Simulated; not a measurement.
## Single-point calculation of Si₃₂B

The run: single-point calculation of Si₃₂B (defect cell, 33 atoms in the cell). Method and program: DFT PBE, scalar-relativistic, plane waves, PAW, spin-polarised.

The structure derives from an entry of the Crystallography Open Database.

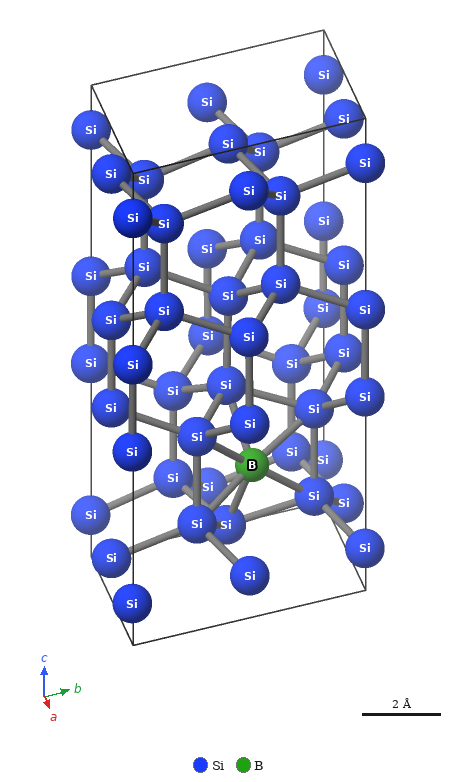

Figure 1. The structure (ball-and-stick view of the cell of the calculation, seen at an oblique angle). An atom can appear more than once, as a periodic image. Near neighbours in the periodic cell (some may lie outside the picture): Si has 4 Si at 2.32 to 2.43 Å; Si has 1 B at 2.16 to 2.25 Å and 4 Si at 2.32 to 2.43 Å; B has 6 Si at 2.16 to 2.25 Å.

**Input**
```yaml
crystal:
  lattice:
    - [7.5896, 0.0, 0.0]
    - [-3.7948, 6.572786, 0.0]
    - [0.0, 0.0, 12.7099]
  atoms:
    - { symbol: Si, position: [9.10812e-05, -0.0033328603, 0.4107310386] }
    - { symbol: Si, position: [9.319e-07, 0.5015354507, 0.4107242116] }
    - { symbol: Si, position: [0.4960828609, -0.0028130737, 0.4095822234] }
    - { symbol: Si, position: [0.4877882939, 0.4930142395, 0.3977076914] }
    - { symbol: Si, position: [-0.0010521194, -0.001077016, 0.9050047436] }
    - { symbol: Si, position: [-0.001085049, 0.4981028406, 0.9050257184] }
    - { symbol: Si, position: [0.4962089692, -0.0027308796, 0.9051230404] }
    - { symbol: Si, position: [0.5006243388, 0.4992673066, 0.9112280825] }
    - { symbol: Si, position: [2.39652e-05, -0.003467883, 0.0892245115] }
    - { symbol: Si, position: [0.0001047584, 0.5016620203, 0.0892298965] }
    - { symbol: Si, position: [0.496151079, -0.0027065219, 0.090297517] }
    - { symbol: Si, position: [0.4874785482, 0.49298321, 0.1020873897] }
    - { symbol: Si, position: [-0.0010579431, -0.0010563538, 0.5949009297] }
    - { symbol: Si, position: [-0.0010623145, 0.4980965969, 0.5949495281] }
    - { symbol: Si, position: [0.4961654697, -0.0028131785, 0.5947380326] }
    - { symbol: Si, position: [0.5006101863, 0.4993071219, 0.5886424399] }
    - { symbol: Si, position: [0.1514600226, 0.3248290322, 0.3423428151] }
    - { symbol: Si, position: [0.1644134112, 0.8313001042, 0.3430950502] }
    - { symbol: Si, position: [0.672696959, 0.3334904233, 0.34231182] }
    - { symbol: Si, position: [0.6727382068, 0.8374797286, 0.3424694678] }
    - { symbol: Si, position: [0.3330482461, 0.1677126767, 0.8428032346] }
    - { symbol: Si, position: [0.3331386609, 0.6635263666, 0.8429491739] }
    - { symbol: Si, position: [0.8298236508, 0.1639496053, 0.8430412032] }
    - { symbol: Si, position: [0.8308707088, 0.6645219974, 0.8433673792] }
    - { symbol: Si, position: [0.1512922457, 0.3247234862, 0.1576138967] }
    - { symbol: Si, position: [0.1644939653, 0.8313084469, 0.1569076294] }
    - { symbol: Si, position: [0.672662162, 0.3337211803, 0.1574009313] }
    - { symbol: Si, position: [0.6726752015, 0.8374479826, 0.1575096657] }
    - { symbol: Si, position: [0.3330369496, 0.1676819959, 0.6569950363] }
    - { symbol: Si, position: [0.3331001408, 0.663502458, 0.6570941114] }
    - { symbol: Si, position: [0.8297775467, 0.163939525, 0.6568483134] }
    - { symbol: Si, position: [0.8308488644, 0.6645063098, 0.6565567808] }
    - { symbol: B, position: [0.6504161709, 0.5745589165, 0.2498129464] }
magnetization:
  spin_polarized: true
basis:
  ecutwfc: 420
  fft_grid_basis: typed
kpoints:
  mp_grid: { grid: [3, 3, 1] }
hamiltonian:
  xc: pbe
  pseudopotentials: { kind: paw }
scf:
  occupations: { method: gaussian, width: 0.05 }
  n_extra_bands: 13
output:
  forces: true
  stress: false
  eigenvalues: true
  bader: false
  write_density: false
  volumetric_format: npy
  populations: true
  band_densities:
    - { e_range: [-0.25, 0.25] }
    - { e_range: [-1.2, 0.0] }
    - { e_range: [0.0, 1.2] }
  dos:
    e_range: [-30, 8]
    de: 0.02
    method: { smearing: { sigma: 0.03, scheme: gaussian } }
    projected: { site_lists: { B: [B], Si: [Si] } }
checkpoint:
  read: start.run
  write: ck
  compress: false
  write_wavefunctions: false
  write_every: 100000
```

Machine: 4 threads of Arm Neoverse V1, 24 GiB of memory available, shared host.

Run as:
```bash
dft run input.yaml --threads 4 --pin off --max-ram 10240MiB --backend cpu --events-out ev --progress --plain --runs-dir out
```

**The program's output**
```
Warning: checkpoint.read: spin seed differs: saved 082231b44bd3…, current d17f59e721c1…; the loaded state replaces the seed-built initial guess (but the starting_ns of a DFT+U solve that opens without the state's occupation matrices), so the run may converge into the producing seed's basin, or, where the symmetry group that follows from this deck's starting moments and starting_ns does not hold the saved magnetisation, lose that magnetisation at its first build. Where atoms have moved since the state was saved, this difference can also decide whether moments are moved with them. A self-consistent run of this deck without the state starts from its starting moments and, under a DFT+U term, its starting_ns
scf.n_extra_bands = 13 over 66 filled bands (N_el = 131.0): the run solves 79 bands
Engine: dft, aarch64-unknown-linux-gnu
Pseudopotentials: kind: paw
Pseudopotential: Si, paw, valence charge 4, recommended cutoff 420 eV (normal), Si.paw
Pseudopotential: B, paw, valence charge 3, recommended cutoff 420 eV (normal), B.paw
Functional definition: PBE
  parameter kappa = 0.804
  parameter beta = 0.06672455060314922
  exchange = pbe_x(kappa = kappa, mu = beta*pi^2/3)
  correlation = pbe_c(beta = beta)
Crystal: 33 atoms, lattice volume = 634.031 Å³
Basis set: ecut = 420 eV, 12427 PW (Γ), exchange–correlation on 108×108×180 points (8 copies of the dense FFT grid, shifted against one another)
Bands: 79, of which v1, the nominal top of the filled ones, is band 66 counted from 1 (65 counted from 0)
Symmetry: 1 space group operations
Space group: P1 (ITA 1), of the structure as read, at distance tolerance 8.6e-5 Å
k-points: 5 of 9 (time reversal used)
Non-local potential: Si, projectors of the file, l = 0: 2, l = 1: 2, l = 2: 2
Non-local potential: B, projectors of the file, l = 0: 2, l = 1: 2, l = 2: 1
PAW form: soft (Blöchl's): semilocal exchange-correlation on the pseudo side does not see the compensation charge
PAW one-centre angular grid: Si, 110 points (default); XC on 64 Gauss nodes
PAW one-centre angular grid: B, 110 points (default); XC on 64 Gauss nodes
Initial density: read from a saved state, or passed on in memory by an earlier SCF of this step, an earlier step, the calling program or the single point that the run made first
Stability of the state it starts from, as read at its close in the collinear treatment: not read negative (Ritz values of 1 − χ₀K, real part plus size of imaginary part, from 0.47 to 0.53, by its mixing steps under no symmetry); its run was given moments
Initial wavefunctions: pseudopotential atomic-orbital guess
Functional: x = pbe(κ = 0.804, μ = 0.2195149727645171), c = pbe(β = 0.06672455060314922)
iter 1 solved again at ethr=1.16e-7 eV; its pass at ethr=3.10e-3 eV (dr2=1.53e-4 eV) is discarded
SCF iter   1: F=—  HF=-20497.720383 eV  |F-HF|=—  |Δ(HF+E_count)|=         —  Δρ=2.33e-7 (↑2.33e-7 ↓1.87e-7)  dr2=2.95e-9  dr2_m=2.43e-11  M=0.000 μB ∫|m|=0.000 μB  β_m=0.30  ethr=1.16e-7  ⟨swp⟩=4.2  Hψ=6968  notcnv=0
eigensolver tolerance schedule: the retry pair's looser diagonalisation over-reported the residual by 51650.25 of it (diagonalisation noise at an unbounded share of the residual, at the tolerance the schedule requests for it); recorded, not acted on — ethr = c·dr2/N_el stays at c = 1.0e-1
preconditioner: auto → Resta (q_TF=auto, 2.098 Å⁻¹)  ε∞=6.9  [insulator: Δε(μ)=0.245 eV  Ē_g=6.949 eV  σ=0.050 eV  W_gap=0.88  n_scr=98 (ndim 8)  ℏωp=16.9 eV  f_vac=0.000  D(μ)=5.29/eV (n_scr^D=22)  ε∞_Penn≈6.9]
spin=Collinear: Resta preconditioning applied to the charge; magnetization (m = ρ↑ − ρ↓) channel mixes plain (no charge-response kernel on spin).
SCF iter   2: F=—  HF=-20497.720331 eV  |F-HF|=—  |Δ(HF+E_count)|=   5.19e-5  Δρ=1.05e-7 (↑7.48e-8 ↓1.05e-7)  dr2=6.14e-10  dr2_m=1.68e-11  M=0.000 μB ∫|m|=0.000 μB  β_m=0.26  ethr=2.25e-12  ⟨swp⟩=11.4  Hψ=3606  notcnv=0
SCF iter   3: F=-20497.720331 eV  HF=-20497.720331 eV  |F-HF|=1.56e-10  |Δ(HF+E_count)|=  3.64e-11  Δρ=8.08e-8 (↑5.64e-8 ↓8.08e-8)  dr2=2.44e-10  dr2_m=1.37e-11  M=0.000 μB ∫|m|=0.000 μB  ethr=1.00e-12  ⟨swp⟩=1.0  Hψ=1620  notcnv=0
SCF 1 converged in 3 iterations: F = -20497.720331 eV  dr2 = 2.44e-10
  greatest PAW one-centre occupation: 0.646 electrons in one spin orbital (limit 2), on the Si atom at site 10 (counted from 0), in its partial waves of l = 0
NSCF: frozen V_eff on 1 k-points
SCF converged after 3 iterations
Magnetization: 0.0000 μB (65.5000 up, 65.5000 down)
Absolute magnetization: 0.0000 μB (∫|ρ↑−ρ↓|, with the PAW one-centre terms)
Spin contamination: 0.0000 ħ² per cell (⟨S²⟩ above its minimum at these occupations)
Per-site moments (μB) at R_I (Å): [(-3.945447225191646e-8, 0.9570851039082622), (-8.810468234571781e-8, 0.9572537844384454), (3.3870044116324754e-7, 0.9644448210125575), (3.2031932616139704e-7, 0.891989119902084), (4.58794566535715e-8, 0.9624802054506367), (3.3076600014913316e-8, 0.9625226669978976), (2.2509181654333978e-7, 0.9613004692722926), (7.039735980515479e-7, 0.9634842308746809), (-4.1878892541705845e-8, 0.9571257157361733), (-8.808193611015685e-8, 0.9571213272777065), (3.348420264810171e-7, 0.9646469020479139), (3.180377705897694e-7, 0.8916337158041606), (4.3318244359571266e-8, 0.9624767075322929), (3.397555694373493e-8, 0.9623821956667972), (2.2583748614354832e-7, 0.9613442595906951), (7.065932913206517e-7, 0.9635686745398109), (-1.137027021664425e-7, 0.956962843778888), (-2.832744140187241e-8, 0.9616471777266193), (3.4460072158272783e-7, 0.9285950091611264), (1.76144787927284e-7, 0.927839541256353), (1.1687440143806959e-7, 0.9617645781981338), (1.018209470650265e-7, 0.961864118268092), (-2.8134009182456884e-8, 0.9613004692722926), (-6.453812846643586e-8, 0.9625256309138264), (-1.1308444502949257e-7, 0.9568536846324227), (-2.6200619302558847e-8, 0.9616192292542185), (3.451279999060298e-7, 0.9276904414622075), (1.7679293607816438e-7, 0.9268594679551828), (1.1859923540286494e-7, 0.9617038462263874), (1.039600009485029e-7, 0.9620384694348693), (-2.8124655123101814e-8, 0.9613442595906951), (-6.569791927816821e-8, 0.9626509872817492), (1.0687524603206934e-6, 0.8916337158041606)]
Free energy (F): -20497.720331 eV
Harris-Foulkes:  -20497.720331 eV  (|F-HF|=1.56e-10)
Internal energy: -20497.713715 eV  (E = F + TS)
E sigma→0 (E₀):  -20497.717023 eV
Entropy (-TS):   -0.006616 eV (-0.200 meV/atom)
Fermi energy:    6.868132 eV
--- Per-component energies (eV) ---
  E_band       = 176.560551
  E_kinetic    = 1347.727873
  E_local      = -931.887523  (includes V_loc(G=0)·N_el)
  E_nonlocal   = 846.616677
  E_hartree    = 267.798054
  E_xc         = -1802.002966
  E_vxc        = -1539.083041  (∫ρ·V_xc dr)
  E_paw        = -16488.325967  (= ΣΔE_a)
  E_vpaw       = -82.409952  (= ΣTr[D̂ρ^β])
  E_aug_tail   = 0.000187  (compensation charges beyond the density's cutoff)
  E_ewald      = -3737.640051
  E_smearing   = -0.006616  (= −TS)
  E_closure    = 0.000000  (closes the sum)
  Σ components = -20497.720331   (vs F -20497.720331, Δ=0.00e0)
--- Forces (eV/Å), atoms counted from 1 ---
  atom   1  Si    -0.00007723     0.00152767    -0.00975885
  atom   2  Si    -0.00120691     0.00203932    -0.00677789
  atom   3  Si    -0.00144086    -0.00013643    -0.00237054
  atom   4  Si     0.00397134    -0.00199668     0.00454440
  atom   5  Si     0.00169005     0.00863031     0.01382982
  atom   6  Si     0.00997778     0.00209881     0.00920494
  atom   7  Si    -0.00271342    -0.00775024     0.00396610
  atom   8  Si    -0.01197914     0.00362220     0.00410374
  atom   9  Si     0.00027909     0.00346870     0.00491254
  atom  10  Si    -0.00272276    -0.00310157     0.00320390
  atom  11  Si    -0.00469922    -0.00301067     0.00242258
  atom  12  Si     0.00480819     0.00121164    -0.00065087
  atom  13  Si    -0.00117613     0.00415012    -0.00903126
  atom  14  Si     0.00633468     0.00280314    -0.01308403
  atom  15  Si    -0.00200196    -0.00891481     0.00112988
  atom  16  Si    -0.01176734     0.00338072    -0.00455792
  atom  17  Si    -0.00349612    -0.00122097     0.00743771
  atom  18  Si     0.00545813    -0.00138027    -0.00866190
  atom  19  Si    -0.00521826     0.00643918     0.01220923
  atom  20  Si    -0.00019453    -0.00406826     0.00290289
  atom  21  Si     0.00356841    -0.00226671    -0.00401351
  atom  22  Si     0.00058765     0.00181486    -0.01070526
  atom  23  Si    -0.00398120    -0.00047853    -0.00096381
  atom  24  Si    -0.00058629    -0.00520593    -0.00059767
  atom  25  Si    -0.00442031    -0.00536350    -0.00821065
  atom  26  Si     0.00427189     0.00652540     0.00551012
  atom  27  Si     0.00142875     0.00218981    -0.00410759
  atom  28  Si     0.00300012    -0.00047829    -0.00833720
  atom  29  Si     0.00587958     0.00294040     0.00765954
  atom  30  Si     0.00548625     0.00286049     0.00205818
  atom  31  Si    -0.00375381    -0.00191756     0.00325949
  atom  32  Si    -0.00206361    -0.00503495    -0.00094320
  atom  33  B      0.00675626    -0.00337784     0.00441724
  max |Σ_I F_I| component: 9.39e-7 eV/Å
--- Band table (eV; the first three rows and the last of 10) ---
  k-point 0 ↑: bands = ["-5.9556", "-5.1059", "-4.8451", "-3.8177", "-3.5598", "-3.4682", "-3.2465", "-3.0109", "-2.9801", "-2.8327", "-2.7255", "-2.6497", "-2.5680", "-1.8674", "-1.7525", "-1.6003", "-1.4662", "-1.3075", "-1.2907", "-1.1957", "-0.8522", "-0.7867", "-0.6276", "-0.2384", "0.0668", "0.1220", "0.1709", "0.1738", "0.2142", "1.4771", "2.1684", "2.2307", "2.2342", "2.3529", "2.4573", "2.8005", "2.8588", "3.4107", "3.4609", "3.5854", "3.6782", "4.0642", "4.1031", "4.1929", "4.2483", "4.2900", "4.2903", "4.3297", "4.3437", "4.5675", "4.6103", "4.6562", "5.1075", "5.1586", "5.2024", "5.2105", "5.2901", "5.5180", "5.6285", "5.6873", "5.8659", "5.9117", "6.0203", "6.3280", "6.5517", "6.6098", "7.1114", "7.1992", "7.2574", "7.2691", "7.4502", "7.5734", "7.5849", "7.6082", "7.6870", "7.9880", "8.0436", "8.0701", "8.0767"]
  k-point 1 ↑: bands = ["-5.7101", "-4.8824", "-4.5209", "-4.4271", "-3.9086", "-3.5995", "-3.5786", "-3.4878", "-3.1386", "-3.0042", "-2.9278", "-2.8097", "-2.7213", "-2.1284", "-1.6048", "-1.3981", "-1.3739", "-1.2257", "-0.8897", "-0.6878", "-0.4412", "-0.2778", "-0.0346", "0.0483", "0.4537", "0.7812", "0.9139", "0.9545", "1.0992", "1.9526", "1.9967", "2.0339", "2.1507", "2.2845", "2.3727", "2.4855", "2.6882", "2.7859", "3.0054", "3.1871", "3.3302", "3.3465", "3.5725", "3.6493", "3.7126", "3.8882", "3.9469", "3.9954", "4.0125", "4.1454", "4.2890", "4.3587", "4.3936", "4.4005", "4.5263", "4.5854", "4.6626", "4.7750", "4.8008", "5.1892", "5.2816", "5.4808", "5.7329", "6.1423", "6.2044", "6.8271", "7.5094", "7.7661", "7.9122", "8.0285", "8.0999", "8.1338", "8.3940", "8.4894", "8.6228", "8.6389", "8.7292", "8.7561", "8.9849"]
  k-point 2 ↑: bands = ["-5.7247", "-4.8893", "-4.5204", "-4.3856", "-3.8185", "-3.6930", "-3.6072", "-3.4460", "-3.1411", "-3.0385", "-2.8715", "-2.7729", "-2.7467", "-2.1478", "-1.6257", "-1.5312", "-1.3055", "-1.2597", "-1.0156", "-0.5927", "-0.3997", "-0.3435", "-0.0460", "0.0577", "0.5605", "0.6699", "0.9111", "0.9447", "1.4048", "1.8329", "2.0171", "2.0437", "2.2011", "2.2621", "2.3651", "2.5266", "2.6962", "2.7288", "3.1002", "3.2961", "3.3170", "3.3324", "3.3951", "3.6804", "3.7985", "3.8841", "3.9332", "3.9871", "3.9967", "4.1241", "4.2258", "4.3018", "4.3439", "4.4526", "4.5542", "4.5862", "4.6804", "4.7780", "4.8162", "5.1642", "5.3255", "5.5035", "5.7523", "5.9244", "6.1744", "7.0720", "7.4600", "7.5599", "7.7425", "8.0044", "8.1793", "8.2275", "8.3717", "8.4125", "8.5505", "8.5912", "8.6616", "8.8081", "9.0477"]
  k-point 4 ↓: bands = ["-5.7102", "-4.8821", "-4.5209", "-4.4274", "-3.9081", "-3.5992", "-3.5791", "-3.4879", "-3.1392", "-3.0036", "-2.9284", "-2.8096", "-2.7213", "-2.1282", "-1.6054", "-1.3974", "-1.3736", "-1.2264", "-0.8890", "-0.6884", "-0.4418", "-0.2775", "-0.0354", "0.0491", "0.4540", "0.7810", "0.9139", "0.9539", "1.1000", "1.9525", "1.9972", "2.0340", "2.1500", "2.2843", "2.3728", "2.4852", "2.6881", "2.7859", "3.0059", "3.1869", "3.3301", "3.3460", "3.5732", "3.6498", "3.7139", "3.8881", "3.9472", "3.9954", "4.0123", "4.1452", "4.2881", "4.3583", "4.3942", "4.4014", "4.5264", "4.5851", "4.6624", "4.7748", "4.8010", "5.1891", "5.2821", "5.4799", "5.7324", "6.1423", "6.2032", "6.8268", "7.5084", "7.7660", "7.9120", "8.0284", "8.0982", "8.1339", "8.3954", "8.4897", "8.6235", "8.6385", "8.7306", "8.7573", "8.9852"]
--- Löwdin populations: 33 sites ---
  site symbol       q [e]    m [muB]
     0     Si      3.9555     0.0000
     1     Si      3.9556    -0.0000
     2     Si      4.0111     0.0000
     3     Si      3.8186     0.0000
     4     Si      3.9542     0.0000
     5     Si      3.9542     0.0000
     6     Si      3.9622     0.0000
     7     Si      3.9790     0.0000
     8     Si      3.9555     0.0000
     9     Si      3.9555    -0.0000
    10     Si      4.0112     0.0000
    11     Si      3.8179     0.0000
    12     Si      3.9541     0.0000
    13     Si      3.9542     0.0000
    14     Si      3.9622     0.0000
    15     Si      3.9791     0.0000
    16     Si      3.9610    -0.0000
    17     Si      3.9570    -0.0000
    18     Si      3.8178     0.0000
    19     Si      3.8171     0.0000
    20     Si      3.9570     0.0000
    21     Si      3.9571     0.0000
    22     Si      3.9636    -0.0000
    23     Si      3.9634    -0.0000
    24     Si      3.9610    -0.0000
    25     Si      3.9570     0.0000
    26     Si      3.8175     0.0000
    27     Si      3.8170     0.0000
    28     Si      3.9570     0.0000
    29     Si      3.9572     0.0000
    30     Si      3.9637    -0.0000
    31     Si      3.9635    -0.0000
    32      B      3.6012     0.0000
  spilling = 0.010920 (of n_electrons = 131.000000)
--- Band densities, each state counted as filled ---
  window                                       electrons  max residual (eV)  cut levels
  e_range: [-0.25, 0.25]             1.000000 + 1.000000             1.0e-4           0
  e_range: [-1.2, 0]                 3.444444 + 3.444444             2.6e-6           0
  e_range: [0, 1.2]                  4.555556 + 4.555556             1.1e-4           0
```

**Summary**

| quantity | value |
| --- | --- |
| outcome | converged |
| electrons treated | 131 |
| free energy | −20497.7203 eV |
| Fermi energy | 6.868 eV |
| gap on the k-point mesh | none (metallic) |
| net moment of the cell | 0.00 μB |
| integrated absolute moment | 0.00 μB |
| largest force (length of the vector) | 0.016 eV/Å |
| wall time | 24 s (CPU time 94 s) |
| peak memory | 1.4 GiB |

**Notes**

The program warns: the state was not tested for a lower one. The k-point mesh is coarse for a cell of this size, so the results may not be converged.
